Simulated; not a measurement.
Below: the site moment of LuZnFeO4, space group R3m.

Computed with an electronic-structure code: LDA with U = 4.5 eV on Fe d; plane-wave spin-polarised DFT, collinear, default PAW files, self-consistent single point. Run with cutoff 420 eV, 8×8×4 k-mesh, Fermi-Dirac occupations, smearing width 0.05 eV, search for lower states off, initial order antiferro q=(0,0,1/2) +-, supercell matrix ([1, 0, 0], [0, 1, 0], [0, 0, 2]), start orbitals matrices of the lowest run so far, PAW set soft 2, starting moments on Fe, summing to 0 μB. Functional: LDA with U = 4.5 eV on Fe d. The state is antiferromagnetic and need not be the lowest. The cell is a computed entry of a database, at its computed volume; whether it is the phase that this substance takes at low temperature was not checked, so the results belong to this structure alone. The program's own search for lower states was off in the run that this rests on.

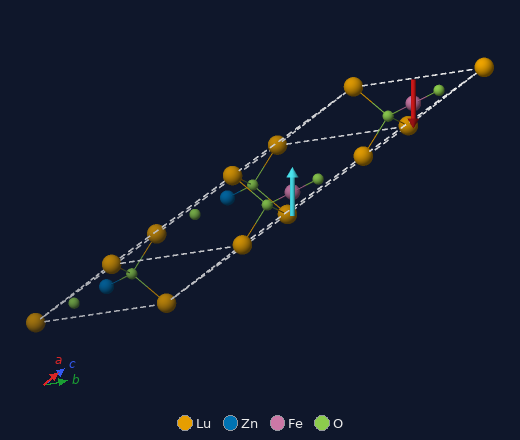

Site moment as arrows, the longest 3.78 μB. Up and down stand for the sign. Arrows give size and sign along the axis of quantisation, drawn up and down the page. The two directions have two colours. Bonds to atoms that aren't drawn are left out. Some periodic images of atoms are drawn too.

Question: Read off the main features.

Opposed moments of equal size cancel, so the cell has no net moment. Symmetry leaves 7 kinds of site among the 14 atoms, and equivalent atoms carry values of equal size. Of the site moment by atom, the largest in size is 3.78 μB, on Fe5.

Run time: 1.8 min on 4 threads of Arm Neoverse V1, shared host (SCF, LDA+U, spin-polarised, LuZnFeO4, 14 atoms, k-mesh 8×8×4, cutoff 420 eV).

[Hosts, paths, dates, database ids (printed as entryN), source tags and the programs' standing remarks are cut or masked in the printed files.]

[Where a cell is said to come from a database of computed structures, the database is the Materials Project.]
